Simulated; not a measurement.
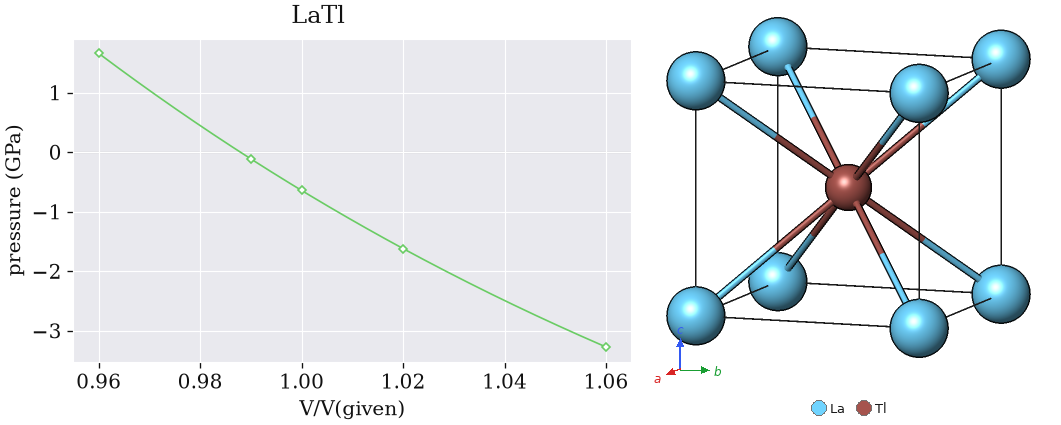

The figure shows the pressure against V/V(given) for LaTl, space group Pm-3m (No. 221). The conventional cell is drawn beside the plot.

Cell as given: a = 3.936 Å, b = 3.936 Å, c = 3.936 Å, α = 90.00°, β = 90.00°, γ = 90.00°; 2 atoms.

Method: periodic Kohn-Sham DFT of a crystal at fixed atoms, scaled to the stated factor times the given cell; pressure positive in compression. Level: PBEsol, no spin-orbit coupling.

- method: all-electron PAW
- relativity: scalar
- k mesh: 10×10×10
- occupations: Fermi–Dirac
- smearing width: 0.05 eV
- nucleus: Gaussian

V(given) is 30.49 Å³/atom.

Read off the course of the pressure.

Answer. It falls from 1.659 GPa at V/V(given) 0.96 to −3.273 GPa at 1.06, and changes sign near 0.99.

What does the calculation give for the volume at zero pressure from a fit of the pressures?

Answer. 30.1 Å³/atom.

What does the calculation give for the bulk modulus from that fit?

Answer. 54.5 GPa.

Note: no spin-orbit coupling on heavy atoms.

Timing: 5 timed runs behind this (inputs of 2 atoms) took 6.2 to 13 s of wall time each (median 6.4 s), on one thread of Intel Xeon 6975P-C (Granite Rapids). The hosts were shared, and the program was a development build.
